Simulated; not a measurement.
# The crystal structure of TaN

TaN in the cubic space group Fm3̄m; a = 4.375 Å. The picture shows the structure after relaxing cell and atoms with PBEsol.

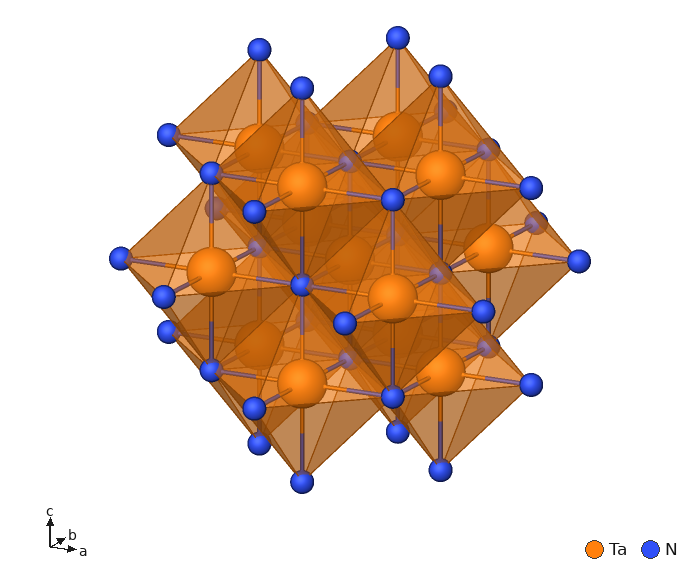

The Ta atoms sit inside the shaded polyhedra. The frame is the conventional cell. Atoms beyond the cell are drawn where they complete the neighbours of those inside.

Around each Ta lie six N, at the corners of a regular octahedron, 2.19 Å away. The TaN₆ octahedra share edges and corners with one another. Each N is bound to six Ta. The bonds link all atoms into one three-dimensional net.

The conventional cell holds 4 formula units in 83.7 Å³, which makes a density of 15.47 g/cm³.

Cost of the run (cell relaxation, PBEsol, TaN, 2 atoms, k-mesh 16×16×16, cutoff 420 eV): 2.2 s of wall time on 4 threads of Arm Neoverse V1, shared host.
